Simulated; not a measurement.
**Pd: field-gradient calculation**

The run: field-gradient calculation of Pd (Fm-3m, 1 atom in the cell). Method and program: DFT, PBE, all-electron PAW with datasets made for the crystal, scalar-relativistic, no spin polarisation.

The structure derives from an entry of the Crystallography Open Database. It belongs to a series of runs on one base structure; here: point nuclei, crystal datasets.

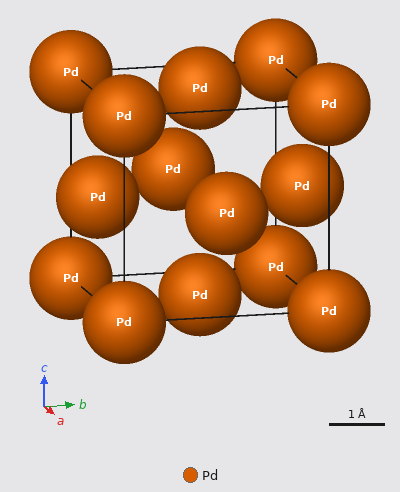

Figure 1. The structure (spheres-only view of the cell 4 times as large as that of the calculation, set on its symmetry axes, seen slightly off an axis). An atom can appear more than once, as a periodic image.

**Results in brief**

```csv
quantity,value
outcome,converged
space group (tolerance 0.01 Å),Fm-3m (225)
electrons in bands (core shells apart),10
free energy,−137309.3066 eV
Fermi energy,21.575 eV
pressure,7.51 GPa
field gradient V_zz (10²¹ V/m²),zero at all sites
largest force (length of the vector),under 0.001 eV/Å
hardware,"1 thread of Arm Neoverse V1, 24 GiB of memory available, shared host"
wall time,8.3 s
peak memory,0.41 GiB
```

**Remarks**

Warnings of the run: the field gradients leave out spin–orbit coupling. The cell is under a pressure of 7.5 GPa at this level, so it is not at its equilibrium volume.

**The input**
```yaml
crystal:
  lattice:
    - [0.0, 1.9449, 1.9449]
    - [1.9449, 0.0, 1.9449]
    - [1.9449, 1.9449, 0.0]
  atoms:
    - { symbol: Pd, position: [0.0, 0.0, 0.0] }
kpoints:
  mp_grid: { grid: [18, 18, 18] }
scf:
  occupations: { method: fermi_dirac, width: 0.05 }
hamiltonian:
  xc: pbe
  pseudopotentials: { kind: all_electron, datasets: crystal, nuclear_model: point }
output:
  forces: true
  stress: true
  eigenvalues: true
  efg: { contact_densities: true }
```

Run as:
```bash
dft run input.yaml --threads 1 --pin off --max-ram 2048MiB --backend cpu --events-out ev --progress --plain --runs-dir out
```

**Log**
```
hamiltonian.pseudopotentials.datasets: crystal makes datasets for this crystal and solves the spheres of its atoms anew in each pass: cutoff 280.0 eV, the density's 1120.0 eV; recipe eda8b27459b9.33, for an error of 0.50 meV an atom under PBE, 0.5 meV for the cell; an energy difference from a run of another recipe may be off by several times the error for the cell, under r2SCAN by more, where some 0.1 meV an atom stays at smaller errors; Pd in spheres of 1.371 Å, 10 of its electrons in bands, 8 on its site; only band paths and densities of states list, in semicore columns, the levels of the semicore shells that are solved separately: 4s of Pd, 4p of Pd
Pd: output.efg is read without spin–orbit coupling, which moves field gradients at and beside such atoms by some per cent and up to a factor of two; PAW files take it under magnetization.noncollinear and magnetization.spin_orbit
Engine: dft, aarch64-unknown-linux-gnu
Pseudopotentials: kind: all_electron
Pseudopotential: Pd, paw, valence charge 18, recommended cutoff 280 eV (normal), crystal/all_electron/pbe/scalar/Pd, Koelling and Harmon's equation, point nucleus
Functional definition: PBE
  parameter kappa = 0.804
  parameter beta = 0.06672455060314922
  exchange = pbe_x(kappa = kappa, mu = beta*pi^2/3)
  correlation = pbe_c(beta = beta)
Crystal: 1 atoms, lattice volume = 14.714 Å³
Basis set: ecut = 280 eV, 169 PW (Γ), exchange–correlation on 32×32×32 points (8 copies of the dense FFT grid, shifted against one another)
Bands: 9, of which v1, the nominal top of the filled ones, is band 5 counted from 1 (4 counted from 0)
Symmetry: 48 space group operations
Space group: Fm-3m (ITA 225), of the structure as read, at distance tolerance 2.5e-5 Å
k-points: 195 of 5832
Non-local potential: Pd, projectors of the file, l = 0: 1, l = 1: 1, l = 2: 2
PAW form: soft (Blöchl's): semilocal exchange-correlation on the pseudo side does not see the compensation charge
PAW one-centre angular grid: Pd, 590 points (default); XC on its mesh's 1009 points in the sphere
Initial density: superposition of atomic densities (neutral atoms: chi_scale 0, normalization atom)
Initial wavefunctions: pseudopotential atomic-orbital guess
Functional: x = pbe(κ = 0.804, μ = 0.2195149727645171), c = pbe(β = 0.06672455060314922)
iter 1 solved again at ethr=1.16e-2 eV; its pass at ethr=1.00e-1 eV (dr2=1.16e0 eV) is discarded
SCF iter   1: F=—  HF=-137309.617534 eV  |F-HF|=—  |Δ(HF+E_count)|=         —  Δρ=9.23e-2  dr2=1.20e0  ethr=1.16e-2  ⟨swp⟩=2.1  Hψ=10264  notcnv=0
preconditioner: auto → none  [metal: Δε(μ)=0.016 eV  Ē_g=13.766 eV  σ=0.050 eV  W_gap=0.08  n_scr=0 (ndim 8)  ℏωp=30.6 eV  f_vac=0.000  D(μ)=2.18/eV (n_scr^D=26)]
iter 2 solved again at ethr=5.55e-4 eV; its pass at ethr=1.16e-2 eV (dr2=5.55e-2 eV) is discarded
SCF iter   2: F=—  HF=-137309.346267 eV  |F-HF|=—  |Δ(HF+E_count)|=   2.71e-1  Δρ=2.20e-2  dr2=5.60e-2  ethr=5.55e-4  ⟨swp⟩=2.1  Hψ=8686  notcnv=0  defer=2
SCF iter   3: F=—  HF=-137309.309349 eV  |F-HF|=—  |Δ(HF+E_count)|=   3.69e-2  Δρ=7.95e-3  dr2=8.26e-3  ethr=5.55e-4  ⟨swp⟩=3.0  Hψ=4639  notcnv=0
SCF iter   4: F=—  HF=-137309.306454 eV  |F-HF|=—  |Δ(HF+E_count)|=   2.90e-3  Δρ=1.90e-3  dr2=3.90e-4  ethr=8.26e-5  ⟨swp⟩=2.0  Hψ=2913  notcnv=0
SCF iter   5: F=—  HF=-137309.306617 eV  |F-HF|=—  |Δ(HF+E_count)|=   1.63e-4  Δρ=4.18e-4  dr2=1.97e-5  ethr=3.90e-6  ⟨swp⟩=2.0  Hψ=2860  notcnv=0
SCF iter   6: F=—  HF=-137309.306607 eV  |F-HF|=—  |Δ(HF+E_count)|=   1.02e-5  Δρ=9.66e-5  dr2=1.10e-6  ethr=1.97e-7  ⟨swp⟩=2.0  Hψ=4172  notcnv=0  defer=1
SCF iter   7: F=—  HF=-137309.306606 eV  |F-HF|=—  |Δ(HF+E_count)|=   2.49e-7  Δρ=9.91e-6  dr2=1.13e-8  ethr=1.10e-8  ⟨swp⟩=2.0  Hψ=2801  notcnv=0
SCF iter   8: F=-137309.306606 eV  HF=-137309.306606 eV  |F-HF|=1.46e-10  |Δ(HF+E_count)|=  4.37e-10  Δρ=6.18e-7  dr2=1.78e-11  ethr=1.13e-10  ⟨swp⟩=2.6  Hψ=2932  notcnv=0
SCF 1 converged in 8 iterations: F = -137309.306609 eV  dr2 = 1.78e-11
  Residual-converged pass: ⟨swp⟩=3.0  Hψ=3173  notcnv=0  max |occ|·‖R‖ = 3.7e-6 eV (tolerance 3.7e-6 eV)  dr2=1.67e-11  dr2_onsite=2.13e-10  max |Δocc| = 8.8e-11
  greatest PAW one-centre occupation: 0.857 electrons in one spin orbital (limit 2), on the Pd atom at site 0 (counted from 0), in its partial waves of l = 2
SCF converged after 8 iterations
Free energy (F): -137309.306609 eV
Harris-Foulkes:  -137309.306609 eV  (|F-HF|=1.46e-10)
Internal energy: -137309.288606 eV  (E = F + TS)
E sigma→0 (E₀):  -137309.297608 eV
Entropy (-TS):   -0.018003 eV (-18.003 meV/atom)
Past the cutoff: the bands carry plane waves up to 1.75 times it, of which those up to 1.5 times it add -0.000265 eV an atom, each by itself; the spheres take 0.000224 eV an atom off the energy for waves past 1.75 times it
By the cutoff:   a pressure is off by up to 0.008 GPa (1.2 times the spheres' own share and the shells' term, over an atom's volume, and 0.004 GPa: a bound that held against runs at twice the plane waves)
Past the cutoffs: a stress includes 0.0054 GPa for waves and charges beyond them, in addition to the slope of what the spheres take
In the spheres:  the bands' charges fall short by 1.0e-7 e at most (sound up to 1e-3), those of shells solved beside the bands by 3.5e-7 e (sound up to 5e-4)
Fermi energy:    21.574962 eV
--- Per-component energies (eV) ---
  E_band       = 189.455707
  E_kinetic    = 143.706526
  E_local      = -1247.044145  (includes V_loc(G=0)·N_el)
  E_nonlocal   = 211.755682
  E_hartree    = 705.122270
  E_xc         = -65.118056
  E_vxc        = -73.996878  (∫ρ·V_xc dr)
  E_paw        = -138981.573315  (= ΣΔE_a)
  E_vpaw       = -4928.648961  (= ΣTr[D̂ρ^β])
  E_ewald      = -2749.576566
  E_smearing   = -0.018003  (= −TS)
  E_closure    = 4673.438998  (closes the sum)
  Σ components = -137309.306609   (vs F -137309.306609, Δ=0.00e0)
  The terms above E_closure are by the made datasets' own strengths, without shells solved beside the bands.
--- Forces (eV/Å), atoms counted from 1 ---
  atom   1  Pd     0.00000000    -0.00000000     0.00000000
  max |Σ_I F_I| component: 8.22e-32 eV/Å
--- Stress (GPa, compression-positive) ---
        7.506350       0.000000      -0.000000
        0.000000       7.506350       0.000000
       -0.000000       0.000000       7.506350
  P = ⅓ Tr σ = 7.5063 GPa (75.063 kbar)
  It holds what live shells' own plane waves past their cutoff add
--- PAW observables at the nuclei: V_zz in 10²¹ V/m², potentials from the cell's mean, atoms counted from 1 ---
  atom   1  Pd V_zz =    -0.000000   η = 0.0000   by run symmetry: forbidden
            electrostatic potential = -7256.156511 V   contact ρ = 909024.977539 e/Å³
--- Band table (eV; the first three rows and the last of 195) ---
  k-point 0: bands = ["14.3991", "18.7175", "18.7175", "18.7175", "20.3366", "20.3366", "38.5828"]
  k-point 1: bands = ["14.5120", "18.6770", "18.7570", "18.7570", "20.3173", "20.3173", "38.7043"]
  k-point 2: bands = ["14.8381", "18.5758", "18.8601", "18.8601", "20.2771", "20.2771", "38.9814"]
  k-point 194: bands = ["17.1726", "17.8142", "18.5627", "20.2912", "21.8678", "29.7373", "31.2237"]
```
